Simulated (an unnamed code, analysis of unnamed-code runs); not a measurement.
# Al2HgS4 (Fd-3m), nudged elastic band: S_i by the interstitialcy path (q = 0), part 2 of 4

Aim: the barrier of one jump in Al2HgS4 (Fd-3m) at charge 0: S_i by the interstitialcy path. The model is a cell of 56 host atoms with 1 S put in; S is the atom that moves.

unnamed code; plane-wave PAW DFT, PBEsol; nudged elastic band between two relaxed defect structures.

So far. Step 2 (Relaxation of the start point, charge 0): Among the atoms that came to bonding distance: S47–S57 2.01 Å (from 2.30).

### 3. Relaxation of the end point, charge 0

Level of this step: plane-wave PAW DFT, PBEsol; relaxation of all atoms of a defect supercell (unnamed code).

The end point is relaxed in the same cell and settings, so that the two energies compare. Atoms more than 3.2 Å from the middle of the hop start where the first relaxation left them, the nearer ones on or close to their ideal places, with small random displacements.

Contents of q0.end/input.yaml:

```yaml
crystal:
  lattice:
    - [10.26848269, 0.0, 0.0]
    - [0.0, 10.26848269, 0.0]
    - [0.0, 0.0, 10.26848269]
  atoms:
    - { symbol: Al, position: [0.12999875, 0.37658562, 0.36840125] }
    - { symbol: Al, position: [0.12524307, 0.87576259, 0.87055875] }
[... 5 atom lines left out ...]
    - { symbol: Al, position: [0.875, 0.625, 0.375] }
[... 2 atom lines left out ...]
    - { symbol: Al, position: [0.875, 0.375, 0.625] }
[... 8 atom lines left out ...]
    - { symbol: Hg, position: [0.75, 0.75, 0.75] }
[... 3 atom lines left out ...]
    - { symbol: Hg, position: [0.47031184, 0.54023559, 0.45145808] }
[... 3 atom lines left out ...]
    - { symbol: S, position: [1.0, 0.7652, 0.5] }
[... 3 atom lines left out ...]
    - { symbol: S, position: [0.61376655, 0.88352727, 0.60739907] }
[... 3 atom lines left out ...]
    - { symbol: S, position: [0.60994764, 0.60488555, 0.88628434] }
[... 2 atom lines left out ...]
    - { symbol: S, position: [0.90427749, 0.39711987, 0.38091208] }
[... 7 atom lines left out ...]
    - { symbol: S, position: [0.63972274, 0.36027726, 0.63972274] }
[... 4 atom lines left out ...]
    - { symbol: S, position: [0.63972274, 0.63972274, 0.36027726] }
[... 2 atom lines left out ...]
    - { symbol: S, position: [0.85201201, 0.36132908, 0.8512072] }
[... 1 atom line left out ...]
    - { symbol: S, position: [0.890159, 0.609841, 0.609841] }
basis:
  ecutwfc: 420
  xc_grid: 2
hamiltonian:
  xc: pbesol
kpoints:
  mp_grid: { grid: [1, 1, 1], shift: [0.25, 0.25, 0.25] }
scf:
  occupations: { method: fixed }
  max_iter: 120
output:
  forces: true
relax:
  f_tol: 0.02
  max_steps: 70
  random_displacement: { amplitude: 0.01, seed: 5464 }
```

Launch:

```console
$ dft run input.yaml --threads 32 --pin off --max-ram 84787MiB --backend cuda --events-out ev --progress --plain --runs-dir out --max-vram 78GiB
```

Numbers of over 12 decimals in the logs are rounded to 6 here.

The program printed:

```text
[...]
Crystal: 57 atoms, lattice volume = 1082.727 Å³
Basis set: ecut = 420 eV, 21247 PW (Γ), exchange–correlation on 144×144×144 points (8 copies of the dense FFT grid, shifted against one another)
Bands: 260, of which v1, the nominal top of the filled ones, is band 203 counted from 1 (202 counted from 0)
Symmetry: 1 space group operations
k-points: 1
[...]
SCF iter   1: F=—  HF=-146978.638475 eV  |F-HF|=—  |Δ(HF+E_count)|=         —  Δρ=7.99e-3  dr2=9.13e-1  ethr=1.77e-3  ⟨swp⟩=6.0  Hψ=967  notcnv=0  defer=55
[...]
SCF iter   2: F=—  HF=-146978.485264 eV  |F-HF|=—  |Δ(HF+E_count)|=   1.53e-1  Δρ=9.30e-3  dr2=9.73e-1  ethr=2.25e-4  ⟨swp⟩=3.0  Hψ=445  notcnv=0  defer=55
[...]
SCF iter  16: F=-146978.413853 eV  HF=-146978.413858 eV  |F-HF|=4.91e-6  |Δ(HF+E_count)|=   1.83e-6  Δρ=2.57e-5  dr2=7.16e-6  ethr=2.46e-9  ⟨swp⟩=3.0  Hψ=675  notcnv=0
SCF 1 converged in 16 iterations: F = -146978.413853 eV  dr2 = 7.16e-6
[...]
- { symbol: Al, position: [0.626213, 0.625991, 0.123923] }
    - { symbol: Hg, position: [0.260138, 0.250748, 0.757149] }
    - { symbol: Hg, position: [0.247292, 0.749344, 0.252325] }
    - { symbol: Hg, position: [0.751013, 0.254411, 0.247946] }
    - { symbol: Hg, position: [0.751123, 0.751859, 0.744329] }
    - { symbol: Hg, position: [0.043412, 0.025372, 0.534863] }
    - { symbol: Hg, position: [-0.004181, 0.502805, 0.001626] }
    - { symbol: Hg, position: [0.495540, 0.008173, -0.007037] }
    - { symbol: Hg, position: [0.506022, 0.502071, 0.492765] }
    - { symbol: S, position: [0.386102, 0.106379, 0.609460] }
    - { symbol: S, position: [0.390181, 0.609903, 0.111951] }
    - { symbol: S, position: [0.886134, 0.116982, 0.098060] }
    - { symbol: S, position: [0.905358, 0.810676, 0.463443] }
    - { symbol: S, position: [0.115364, 0.378325, 0.610480] }
    - { symbol: S, position: [0.108092, 0.889625, 0.110640] }
    - { symbol: S, position: [0.611629, 0.390930, 0.108079] }
    - { symbol: S, position: [0.613142, 0.890158, 0.601507] }
[...]
- { symbol: S, position: [0.367179, 0.854688, 0.862537] }
    - { symbol: S, position: [0.863189, 0.357261, 0.862105] }
    - { symbol: S, position: [0.837948, 0.941942, 0.330856] }
    - { symbol: S, position: [0.896601, 0.593532, 0.626092] }
```

It took 6.5 s on 1 × NVIDIA GB200 with 32 threads of Arm Neoverse V2, shared host; peak memory 1.3 GiB; 28 s of CPU time.

Relaxation path:

```csv
step,energy less that of the first step (eV),largest force component (eV/Å)
1,0.0000,3.2061
3,-4.2922,2.6721
5,-6.1519,1.3861
7,-7.0745,0.3835
9,-7.3030,0.1008
11,-7.3139,0.0243
12,-7.3145,0.0189
```

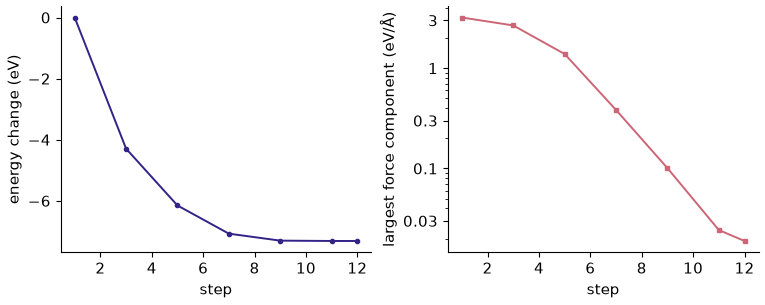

Energy and largest force along the relaxation.

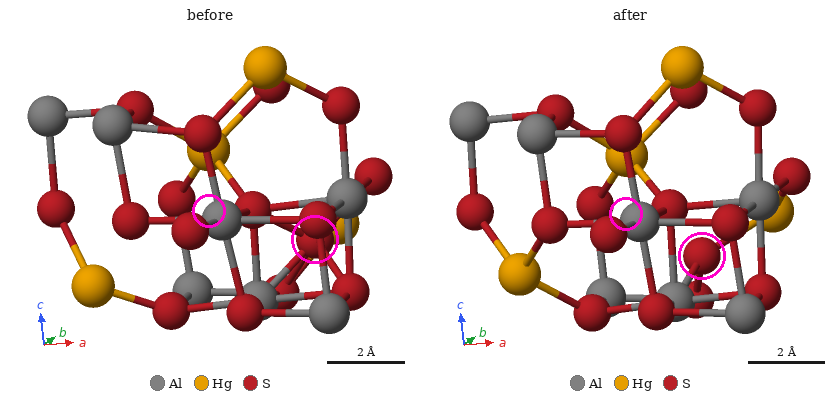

Before and after: the atoms that start within 5 Å of the centre. S28, which moves most, is ringed if it is among them. A ring with no atom in it marks the middle of the ideal hop.

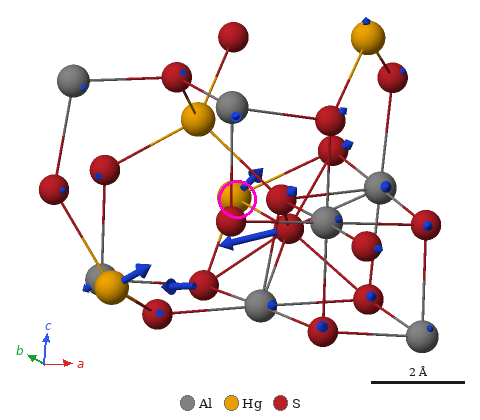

Displacements in the relaxation from the typed sites near the centre, exaggerated; the longest in the cell stands for 1.14 Å. A ring marks the middle of the ideal hop wherever no atom is near it.

The atoms that moved most (Å, from the sites as typed, ahead of the random displacement):

```
atom      dx      dy      dz  length
 S28  -0.972   0.466  -0.376   1.142
 S56  -0.288   0.784  -0.233   0.867
Hg24   0.366  -0.392   0.423   0.683
Hg21   0.505   0.202   0.336   0.640
 S57   0.066  -0.168   0.166   0.245
 S39  -0.105  -0.166   0.117   0.229
Al14  -0.034  -0.207   0.073   0.222
 S46   0.128  -0.140   0.114   0.221
```

Neighbours of S57 at the end:

| atom | distance (Å) |
| --- | --- |
| Al11 | 2.333 |
| Al14 | 2.416 |
| Hg20 | 2.520 |
| Al8 | 2.535 |
| S28 | 2.787 |
| S29 | 3.155 |
| S39 | 3.244 |
| S34 | 3.310 |

Among the bonds that opened: S34–S28 2.33 to 3.17 Å; S28–S46 2.27 to 3.21 Å.

Among the atoms that came to bonding distance: S28–S56 2.04 Å (from 2.29).

Read from the output:

```
free energy                                                                                       : -146985.7284 eV
r.m.s. move of the farther half of the atoms                                                      : 0.07886 Å
largest move from the ideal geometry of this structure, a common shift of the far atoms taken out : 1.122 Å
```

The relaxation gained 7.315 eV and ended with a largest force component of 0.019 eV/Å. The end lies 0.202 eV above the start.

(Continued in part 3 of 4.)

[Logs are printed without paths, hosts, clocks, repeated set-up lines and the standing remarks that a program may print on its own settings, such as how far it seeks lower states.]

[Hosts, paths, dates, database ids (printed as entryN), source tags and the programs' standing remarks are cut or masked in the printed files.]
